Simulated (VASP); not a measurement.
**ThTeO: X-ray absorption with a core hole**

Aim: an X-ray absorption edge of ThTeO by the supercell core-hole method. The cell has space group P4/nmm. The start is a cell from a database of measured crystal structures.

Calculated with VASP 6.6.1; LDA; plane waves and PAW (O, Th, Te, O), in the first sound run; inputs show where later runs differ.

**1. The starting structure**

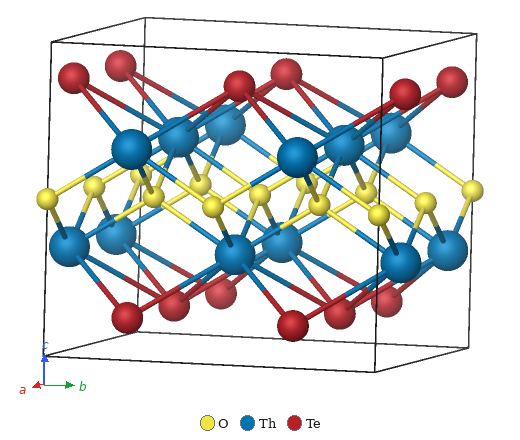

The cell as given, slightly off an axis (oxygen yellow, thorium blue, tellurium red). Some periodic images of atoms are drawn too.

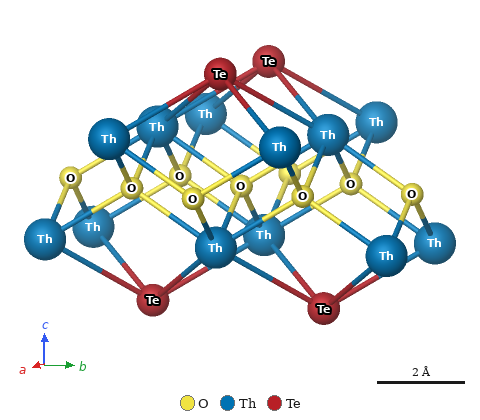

The atoms within 5 Å of the centre.

**2. Supercell without a hole**

The cell without a hole gives, with ICORELEVEL = 1, the Kohn-Sham core levels of the initial state. It is a supercell, which puts a hole 7.6 Å from its nearest image.

INCAR

```
SYSTEM = ThTeO
PREC = Accurate
ENCUT = 400
EDIFF = 1E-05
NELM = 100
ISMEAR = 0
SIGMA = 0.05
LREAL = Auto
ALGO = Fast
GGA = CA
NBANDS = 120
LASPH = .TRUE.
LWAVE = .FALSE.
LCHARG = .FALSE.
NCORE = 8
ICORELEVEL = 1
```

POSCAR

```
ThTeO
1.0
    8.2560000000      0.0000000000      0.0000000000
    0.0000000000      8.2560000000      0.0000000000
    0.0000000000      0.0000000000      7.5580000000
O Th Te O
1 8 8 7
Direct
    0.2500000000      0.2500000000      0.0000000000
    0.0000000000      0.2500000000      0.8291900000
    0.0000000000      0.7500000000      0.8291900000
    0.5000000000      0.2500000000      0.8291900000
    0.5000000000      0.7500000000      0.8291900000
    0.2500000000      0.0000000000      0.1708100000
    0.2500000000      0.5000000000      0.1708100000
    0.7500000000      0.0000000000      0.1708100000
    0.7500000000      0.5000000000      0.1708100000
    0.0000000000      0.2500000000      0.3652000000
    0.0000000000      0.7500000000      0.3652000000
    0.5000000000      0.2500000000      0.3652000000
    0.5000000000      0.7500000000      0.3652000000
    0.2500000000      0.0000000000      0.6348000000
    0.2500000000      0.5000000000      0.6348000000
    0.7500000000      0.0000000000      0.6348000000
    0.7500000000      0.5000000000      0.6348000000
    0.2500000000      0.7500000000      0.0000000000
    0.7500000000      0.2500000000      0.0000000000
    0.7500000000      0.7500000000      0.0000000000
    0.0000000000      0.0000000000      0.0000000000
    0.0000000000      0.5000000000      0.0000000000
    0.5000000000      0.0000000000      0.0000000000
    0.5000000000      0.5000000000      0.0000000000
```

KPOINTS

```
Automatic mesh
0
Gamma
2 2 2
0 0 0
```

Potentials, in the order of the species: O, Th, Te and O (PBE family, release 64).

Command:

```
$ mpirun -np 8 vasp_std
```

The program printed:

```text
[banner, memory and clock lines left out]
running    8 mpi-ranks, on    1 nodes
 distrk:  each k-point on    8 cores,    1 groups
 distr:  one band on    8 cores,    1 groups

 POSCAR found type information on POSCAR O ThTeO
 POSCAR found :  4 types and      24 ions
|                                                                             |
|           W    W    AA    RRRRR   N    N  II  N    N   GGGG   !!!           |
|           W    W   A  A   R    R  NN   N  II  NN   N  G    G  !!!           |
|           W    W  A    A  R    R  N N  N  II  N N  N  G       !!!           |
|           W WW W  AAAAAA  RRRRR   N  N N  II  N  N N  G  GGG   !            |
|           WW  WW  A    A  R   R   N   NN  II  N   NN  G    G                |
|           W    W  A    A  R    R  N    N  II  N    N   GGGG   !!!           |
|                                                                             |
|     For optimal performance we recommend to set                             |
|       NCORE = 2 up to number-of-cores-per-socket                            |
|     NCORE specifies how many cores store one orbital (NPAR=cpu/NCORE).      |
|     This setting can greatly improve the performance of VASP for DFT.       |
|     The default, NCORE=1 might be grossly inefficient on modern             |
|     multi-core architectures or massively parallel machines. Do your        |
|     Unfortunately you need to use the default for GW and RPA                |
|     calculations (for HF NCORE is supported but not extensively tested      |
|     yet).                                                                   |
|                                                                             |

|                                                                             |
|               ----> ADVICE to this user running VASP <----                  |
|                                                                             |
|     You enforced a specific xc type in the INCAR file but a different       |
|     [... a line on the potential file left out ...]
|     I HOPE YOU KNOW WHAT YOU ARE DOING!                                     |
|                                                                             |

 LDA part: xc-table for (Slater(with rela. corr.)+CA(PZ))
 , standard interpolation
 POSCAR, INCAR and KPOINTS ok, starting setup
 FFT: planning ... GRIDC
 FFT: planning ... GRID_SOFT
 FFT: planning ... GRID
 WAVECAR not read
 entering main loop
       N       E                     dE             d eps       ncg     rms          rms(c)
DAV:   1     0.200991622411E+04    0.20099E+04   -0.67184E+04  1440   0.121E+03
DAV:   2     0.213106491636E+03   -0.17968E+04   -0.17460E+04  1752   0.353E+02
DAV:   3    -0.206082492267E+03   -0.41919E+03   -0.41164E+03  2136   0.154E+02
DAV:   4    -0.232241230438E+03   -0.26159E+02   -0.26031E+02  1944   0.469E+01
DAV:   5    -0.233666395505E+03   -0.14252E+01   -0.14239E+01  2576   0.934E+00    0.934E+01
RMM:   6    -0.207306198477E+03    0.26360E+02   -0.13599E+02  1827   0.245E+01    0.793E+01
RMM:   7    -0.208591532781E+03   -0.12853E+01   -0.42443E+01  2299   0.132E+01    0.549E+01
RMM:   8    -0.211100997278E+03   -0.25095E+01   -0.39045E+01  1878   0.138E+01    0.364E+01
RMM:   9    -0.207725277382E+03    0.33757E+01   -0.20037E+01  2048   0.102E+01    0.147E+00
RMM:  10    -0.207915572966E+03   -0.19030E+00   -0.22033E+00  2373   0.304E+00    0.342E+00
RMM:  11    -0.207891401292E+03    0.24172E-01   -0.39738E-01  2451   0.126E+00    0.282E+00
RMM:  12    -0.207893383798E+03   -0.19825E-02   -0.16902E-01  2677   0.617E-01    0.275E+00
RMM:  13    -0.207904804995E+03   -0.11421E-01   -0.99582E-02  2814   0.420E-01    0.275E+00
RMM:  14    -0.207852342775E+03    0.52462E-01   -0.19078E-01  2498   0.992E-01    0.130E+00
RMM:  15    -0.207847192532E+03    0.51502E-02   -0.11455E-01  2531   0.681E-01    0.436E-01
RMM:  16    -0.207849487587E+03   -0.22951E-02   -0.20853E-02  2542   0.294E-01    0.491E-01
RMM:  17    -0.207849862406E+03   -0.37482E-03   -0.55377E-03  2637   0.139E-01    0.509E-01
RMM:  18    -0.207848727381E+03    0.11350E-02   -0.81421E-03  2471   0.181E-01    0.549E-01
RMM:  19    -0.207849053250E+03   -0.32587E-03   -0.67211E-03  2550   0.154E-01    0.433E-01
RMM:  20    -0.207849165808E+03   -0.11256E-03   -0.20604E-03  2382   0.824E-02    0.393E-01
RMM:  21    -0.207849338642E+03   -0.17283E-03   -0.15902E-03  2202   0.631E-02    0.371E-01
RMM:  22    -0.207849447748E+03   -0.10911E-03   -0.10714E-03  2063   0.519E-02    0.360E-01
RMM:  23    -0.207849535920E+03   -0.88172E-04   -0.88507E-04  2251   0.516E-02    0.295E-01
RMM:  24    -0.207849496221E+03    0.39699E-04   -0.65193E-04  2043   0.428E-02    0.253E-01
RMM:  25    -0.207849478512E+03    0.17709E-04   -0.54714E-04  2003   0.388E-02    0.233E-01
RMM:  26    -0.207849473434E+03    0.50780E-05   -0.40119E-04  1774   0.330E-02    0.213E-01
RMM:  27    -0.207849465832E+03    0.76024E-05   -0.34298E-04  1830   0.314E-02    0.189E-01
RMM:  28    -0.207849430422E+03    0.35410E-04   -0.37353E-04  2181   0.394E-02    0.117E-01
RMM:  29    -0.207849424853E+03    0.55692E-05   -0.31239E-04  2082   0.372E-02    0.524E-02
RMM:  30    -0.207849439434E+03   -0.14581E-04   -0.20239E-04  1599   0.258E-02    0.343E-02
RMM:  31    -0.207849448657E+03   -0.92239E-05   -0.14029E-04  1385   0.197E-02    0.206E-02
RMM:  32    -0.207849458572E+03   -0.99142E-05   -0.12474E-04  1342   0.157E-02    0.135E-02
RMM:  33    -0.207849467038E+03   -0.84661E-05   -0.10008E-04  1289   0.134E-02    0.112E-02
RMM:  34    -0.207849474303E+03   -0.72654E-05   -0.85205E-05  1096   0.115E-02
   1 F= -.20784947E+03 E0= -.20784733E+03  d E =-.429613E-02
```

Run time: 54 s. Hardware: 8 MPI ranks of Intel Xeon 6975P-C (Granite Rapids), shared host; peak memory 1.2 GiB; 7 min of CPU time.

The logs omit lines about the potential files and the build; timing stands in the text.

From OUTCAR (step 2):

```text
ion  position               nearest neighbor table
   1  0.250  0.250  0.000-   2 2.43   4 2.43   6 2.43   7 2.43
   2  0.000  0.250  0.829-   1 2.43  19 2.43  21 2.43  22 2.43  17 3.27  14 3.27  15 3.27  16 3.27
                            10 3.51
   3  0.000  0.750  0.829-  18 2.43  20 2.43  21 2.43  22 2.43  14 3.27  15 3.27  16 3.27  17 3.27
                            11 3.51
   4  0.500  0.250  0.829-   1 2.43  19 2.43  23 2.43  24 2.43  17 3.27  14 3.27  15 3.27  16 3.27
                            12 3.51
   5  0.500  0.750  0.829-  18 2.43  20 2.43  23 2.43  24 2.43  14 3.27  15 3.27  16 3.27  17 3.27
                            13 3.51
   6  0.250  0.000  0.171-   1 2.43  18 2.43  21 2.43  23 2.43  13 3.27  10 3.27  11 3.27  12 3.27
                            14 3.51
   7  0.250  0.500  0.171-   1 2.43  18 2.43  22 2.43  24 2.43  13 3.27  10 3.27  11 3.27  12 3.27
                            15 3.51
   8  0.750  0.000  0.171-  19 2.43  20 2.43  21 2.43  23 2.43  10 3.27  11 3.27  12 3.27  13 3.27
                            16 3.51
   9  0.750  0.500  0.171-  19 2.43  20 2.43  22 2.43  24 2.43  10 3.27  11 3.27  12 3.27  13 3.27
                            17 3.51
  10  0.000  0.250  0.365-   6 3.27   7 3.27   8 3.27   9 3.27   2 3.51  14 3.56  15 3.56  16 3.56
                            17 3.56
  11  0.000  0.750  0.365-   6 3.27   7 3.27   8 3.27   9 3.27   3 3.51  14 3.56  15 3.56  16 3.56
                            17 3.56
  12  0.500  0.250  0.365-   6 3.27   7 3.27   8 3.27   9 3.27   4 3.51  14 3.56  15 3.56  16 3.56
                            17 3.56
  13  0.500  0.750  0.365-   6 3.27   7 3.27   8 3.27   9 3.27   5 3.51  14 3.56  15 3.56  16 3.56
                            17 3.56
  14  0.250  0.000  0.635-   2 3.27   3 3.27   4 3.27   5 3.27   6 3.51  10 3.56  11 3.56  12 3.56
                            13 3.56
  15  0.250  0.500  0.635-   2 3.27   3 3.27   4 3.27   5 3.27   7 3.51  10 3.56  11 3.56  12 3.56
                            13 3.56
  16  0.750  0.000  0.635-   2 3.27   3 3.27   4 3.27   5 3.27   8 3.51  10 3.56  11 3.56  12 3.56
                            13 3.56
  17  0.750  0.500  0.635-   2 3.27   3 3.27   4 3.27   5 3.27   9 3.51  10 3.56  11 3.56  12 3.56
                            13 3.56
  18  0.250  0.750  0.000-   3 2.43   5 2.43   6 2.43   7 2.43
  19  0.750  0.250  0.000-   2 2.43   4 2.43   8 2.43   9 2.43
  20  0.750  0.750  0.000-   3 2.43   5 2.43   8 2.43   9 2.43
  21  0.000  0.000  0.000-   2 2.43   3 2.43   6 2.43   8 2.43
  22  0.000  0.500  0.000-   2 2.43   3 2.43   7 2.43   9 2.43
  23  0.500  0.000  0.000-   4 2.43   5 2.43   6 2.43   8 2.43
  24  0.500  0.500  0.000-   4 2.43   5 2.43   7 2.43   9 2.43

  LATTYP: Found a simple tetragonal cell.
 ALAT       =     8.2560000000
 C/A-ratio  =     0.9154554264

 Subroutine GETGRP returns: Found  8 space group operations
 (whereof  2 operations were pure point group operations)

The static configuration has the point symmetry C_2 .
 The point group associated with its full space group is D_2d.

 Found      6 irreducible k-points:

   k-points           NKPTS =      6   k-points in BZ     NKDIM =      6   number of bands    NBANDS=    120

   dimension x,y,z NGX =    54 NGY =   54 NGZ =   50
   dimension x,y,z NGXF=   108 NGYF=  108 NGZF=  100

   ENCUT  =  400.0 eV  29.40 Ry    5.42 a.u.  13.46 13.46 12.33*2*pi/ulx,y,z

   NELECT =     192.0000    total number of electrons

 k-points in reciprocal lattice and weights: Automatic mesh
   0.00000000  0.00000000  0.00000000       0.125
   0.50000000  0.00000000  0.00000000       0.250
   0.50000000  0.50000000  0.00000000       0.125
   0.00000000  0.00000000  0.50000000       0.125
   0.50000000  0.00000000  0.50000000       0.250
   0.50000000  0.50000000  0.50000000       0.125

 the core state eigenenergies are
   1-  1s   -499.3948
   2-  1s-109980.7391  2s -20378.5291  2p -17040.1269  3s  -5097.0465  3p  -4165.6273
       3d  -3333.3587  4s  -1270.9975  4p   -966.6286  4d   -651.9676  4f   -315.0713
       5s   -268.5151  5p   -175.8257  5d    -76.2487
   3-  1s-109980.7391  2s -20378.5291  2p -17040.1269  3s  -5097.0465  3p  -4165.6273
       3d  -3333.3587  4s  -1270.9975  4p   -966.6286  4d   -651.9676  4f   -315.0713
       5s   -268.5151  5p   -175.8257  5d    -76.2487
   4-  1s-109980.7391  2s -20378.5291  2p -17040.1269  3s  -5097.0465  3p  -4165.6273
       3d  -3333.3587  4s  -1270.9975  4p   -966.6286  4d   -651.9676  4f   -315.0713
       5s   -268.5151  5p   -175.8257  5d    -76.2487
   5-  1s-109980.7391  2s -20378.5291  2p -17040.1269  3s  -5097.0465  3p  -4165.6273
       3d  -3333.3587  4s  -1270.9975  4p   -966.6286  4d   -651.9676  4f   -315.0713
       5s   -268.5151  5p   -175.8257  5d    -76.2487
   6-  1s-109980.7391  2s -20378.5291  2p -17040.1269  3s  -5097.0465  3p  -4165.6273
       3d  -3333.3587  4s  -1270.9975  4p   -966.6286  4d   -651.9676  4f   -315.0713
       5s   -268.5151  5p   -175.8257  5d    -76.2487
   7-  1s-109980.7391  2s -20378.5291  2p -17040.1269  3s  -5097.0465  3p  -4165.6273
       3d  -3333.3587  4s  -1270.9975  4p   -966.6286  4d   -651.9676  4f   -315.0713
       5s   -268.5151  5p   -175.8257  5d    -76.2487
   8-  1s-109980.7391  2s -20378.5291  2p -17040.1269  3s  -5097.0465  3p  -4165.6273
       3d  -3333.3587  4s  -1270.9975  4p   -966.6286  4d   -651.9676  4f   -315.0713
       5s   -268.5151  5p   -175.8257  5d    -76.2487
   9-  1s-109980.7391  2s -20378.5291  2p -17040.1269  3s  -5097.0465  3p  -4165.6273
       3d  -3333.3587  4s  -1270.9975  4p   -966.6286  4d   -651.9676  4f   -315.0713
       5s   -268.5151  5p   -175.8257  5d    -76.2487
  10-  1s -31607.0794  2s  -4834.6941  2p  -4338.0840  3s   -950.9627  3p   -789.6196
       3d   -545.8646  4s   -150.5579  4p   -100.6098  4d    -27.9740
  11-  1s -31607.0794  2s  -4834.6942  2p  -4338.0840  3s   -950.9627  3p   -789.6196
       3d   -545.8647  4s   -150.5579  4p   -100.6098  4d    -27.9740
  12-  1s -31607.0794  2s  -4834.6941  2p  -4338.0840  3s   -950.9627  3p   -789.6196
       3d   -545.8646  4s   -150.5579  4p   -100.6098  4d    -27.9740
  13-  1s -31607.0794  2s  -4834.6942  2p  -4338.0840  3s   -950.9627  3p   -789.6196
       3d   -545.8647  4s   -150.5579  4p   -100.6098  4d    -27.9740
  14-  1s -31607.0794  2s  -4834.6941  2p  -4338.0840  3s   -950.9627  3p   -789.6196
       3d   -545.8646  4s   -150.5579  4p   -100.6098  4d    -27.9740
  15-  1s -31607.0794  2s  -4834.6941  2p  -4338.0840  3s   -950.9627  3p   -789.6196
       3d   -545.8646  4s   -150.5579  4p   -100.6098  4d    -27.9740
  16-  1s -31607.0794  2s  -4834.6942  2p  -4338.0840  3s   -950.9627  3p   -789.6196
       3d   -545.8647  4s   -150.5579  4p   -100.6098  4d    -27.9740
  17-  1s -31607.0794  2s  -4834.6942  2p  -4338.0840  3s   -950.9627  3p   -789.6196
       3d   -545.8647  4s   -150.5579  4p   -100.6098  4d    -27.9740
  18-  1s   -499.3949
  19-  1s   -499.3949
  20-  1s   -499.3949
  21-  1s   -499.3948
  22-  1s   -499.3948
  23-  1s   -499.3948
  24-  1s   -499.3948

 E-fermi :   7.9099

 k-point     1 :       0.0000    0.0000    0.0000
  band No.  band energies     occupation
    ...
     92       6.4219      2.00000
     93       6.4219      2.00000
     94       7.2567      2.00000
     95       7.8575      1.86197
     96       7.8575      1.86197
     97       7.9485      0.27605
     98       8.9773      0.00000
     99       9.0708      0.00000
    100       9.0708      0.00000
    101       9.0708      0.00000
    ...

 k-point     2 :       0.5000    0.0000    0.0000
  band No.  band energies     occupation
    ...
     92       6.3850      2.00000
     93       7.0336      2.00000
     94       7.0336      2.00000
     95       7.1210      2.00000
     96       7.1210      2.00000
     97       8.8273      0.00000
     98       8.8273      0.00000
     99       9.4022      0.00000
    100       9.4022      0.00000
    101       9.4022      0.00000
    ...

 k-point     3 :       0.5000    0.5000    0.0000
  band No.  band energies     occupation
    ...
     92       6.5972      2.00000
     93       6.6932      2.00000
     94       6.6932      2.00000
     95       6.6932      2.00000
     96       6.6932      2.00000
     97       9.3717      0.00000
     98       9.3717      0.00000
     99       9.3717      0.00000
    100       9.3717      0.00000
    101       9.4313      0.00000
    ...

  Total      -19.4357671    -19.4357671    -18.8170570      0.0000000      0.0000000      0.0000000
  in kB      -60.4457837    -60.4457837    -58.5215778      0.0000000      0.0000000      0.0000000
  external PRESSURE =     -59.8043818 kB  Pullay stress =       0.0000000 kB

  energy-cutoff  :      400.00
  volume of cell :      515.16
      direct lattice vectors                 reciprocal lattice vectors
     8.256000000  0.000000000  0.000000000     0.121124031  0.000000000  0.000000000
     0.000000000  8.256000000  0.000000000     0.000000000  0.121124031  0.000000000
     0.000000000  0.000000000  7.558000000     0.000000000  0.000000000  0.132310135

 POSITION                                       TOTAL-FORCE (eV/Angst)
 -----------------------------------------------------------------------------------
      2.06400      2.06400      0.00000         0.000000     -0.000000     -0.000000
      0.00000      2.06400      6.26702         0.000019      0.000000      0.534866
      0.00000      6.19200      6.26702        -0.000053      0.000000      0.534815
      4.12800      2.06400      6.26702        -0.000019     -0.000000      0.534866
      4.12800      6.19200      6.26702         0.000053     -0.000000      0.534815
      2.06400      0.00000      1.29098         0.000000      0.000019     -0.534866
      2.06400      4.12800      1.29098         0.000000     -0.000019     -0.534866
      6.19200      0.00000      1.29098         0.000000     -0.000053     -0.534815
      6.19200      4.12800      1.29098         0.000000      0.000053     -0.534815
      0.00000      2.06400      2.76018         0.000003      0.000000      0.048958
      0.00000      6.19200      2.76018         0.000001     -0.000000      0.048956
      4.12800      2.06400      2.76018        -0.000003      0.000000      0.048958
      4.12800      6.19200      2.76018        -0.000001      0.000000      0.048956
      2.06400      0.00000      4.79782         0.000000      0.000003     -0.048958
      2.06400      4.12800      4.79782         0.000000     -0.000003     -0.048958
      6.19200      0.00000      4.79782         0.000000      0.000001     -0.048956
      6.19200      4.12800      4.79782         0.000000     -0.000001     -0.048956
      2.06400      6.19200      0.00000         0.000000      0.000000      0.000005
      6.19200      2.06400      0.00000         0.000000      0.000000     -0.000005
      6.19200      6.19200      0.00000         0.000000      0.000000     -0.000000
      0.00000      0.00000      0.00000         0.000004      0.000004     -0.000000
      0.00000      4.12800      0.00000         0.000004     -0.000004     -0.000000
      4.12800      0.00000      0.00000        -0.000004      0.000004     -0.000000
      4.12800      4.12800      0.00000        -0.000004     -0.000004     -0.000000
 -----------------------------------------------------------------------------------
    total drift:                                0.000000      0.000000     -0.000000

  FREE ENERGIE OF THE ION-ELECTRON SYSTEM (eV)
  ---------------------------------------------------
  free  energy   TOTEN  =      -207.8494743032 eV

  energy  without entropy=     -207.8451781689  energy(sigma->0) =     -207.84732624

[... 3 further parts left out ...]
```

These are scalar-relativistic Kohn-Sham levels of the ground state, with no core hole, so they are not binding energies. The PAW data sets were made with PBE, a small mismatch for LDA.

Numbers from this step:

| Item | Value |
| --- | --- |
| free energy (TOTEN) | -207.8495 eV |
| energy at zero smearing | -207.8473 eV |
| Fermi energy | 7.910 eV |
| pressure | -5.980 GPa |

The two shallowest core shells, for the first atom of each element alone. Core levels, by row:

```csv
atom,shell,level below the valence-band top (eV)
O1,1s,507.3
Th2,5p,183.7
Th2,5d,84.11
Te10,4p,108.5
Te10,4d,35.83
```

[end of part 1 of 3]

[Lines on the potential files, build, host, timing and source positions are cut from VASP's logs without a mark.]

[Logs are printed without paths, hosts, clocks, repeated set-up lines and the standing remarks that a program may print on its own settings, such as how far it seeks lower states.]

[Hosts, paths, dates, database ids (printed as entryN), source tags and the programs' standing remarks are cut or masked in the printed files.]
